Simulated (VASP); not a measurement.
# Band structure of CuI by LDA, PBE and r²SCAN

CuI in the cubic space group F4̄3m, with a = 6.032 Å. The same cell and path were run with LDA, PBE and r²SCAN in VASP. Each set has its zero at its own valence-band top.

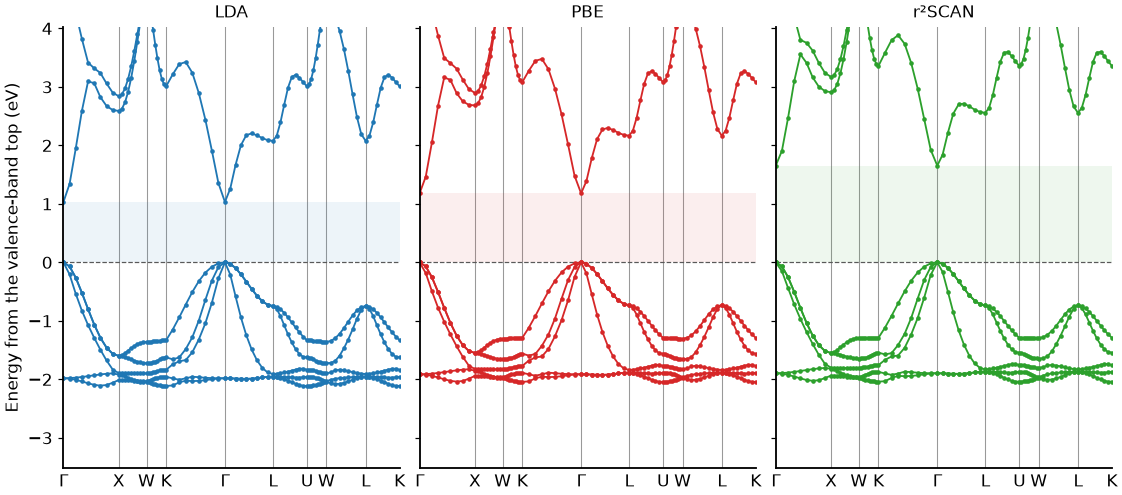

| functional | gap on the path (eV) | smallest vertical gap (eV) | valence top | conduction bottom |
| --- | --- | --- | --- | --- |
| LDA | 1.03 | 1.03 | Γ | Γ |
| PBE | 1.18 | 1.18 | Γ | Γ |
| r²SCAN | 1.65 | 1.65 | Γ | Γ |

r²SCAN gives the widest gap on this path, 1.65 eV, and LDA the narrowest, 1.03 eV: 0.62 eV apart. Both band edges stay at the same points. Spin–orbit coupling is left out; with I in the crystal it would split and shift some of these bands, gaps included.

Unless a measurement is named, the values are calculated.

Wall times of the underlying runs (VASP, SCF and bands, CuI, 2 atoms, k-mesh 6×6×6, cutoff 350 eV), all on 4 MPI ranks of Intel Xeon 6975P-C (Granite Rapids), shared host:

| level | wall time |
| --- | --- |
| LDA | 10 s |
| PBE | 9.8 s |
| r2SCAN | 34 s |
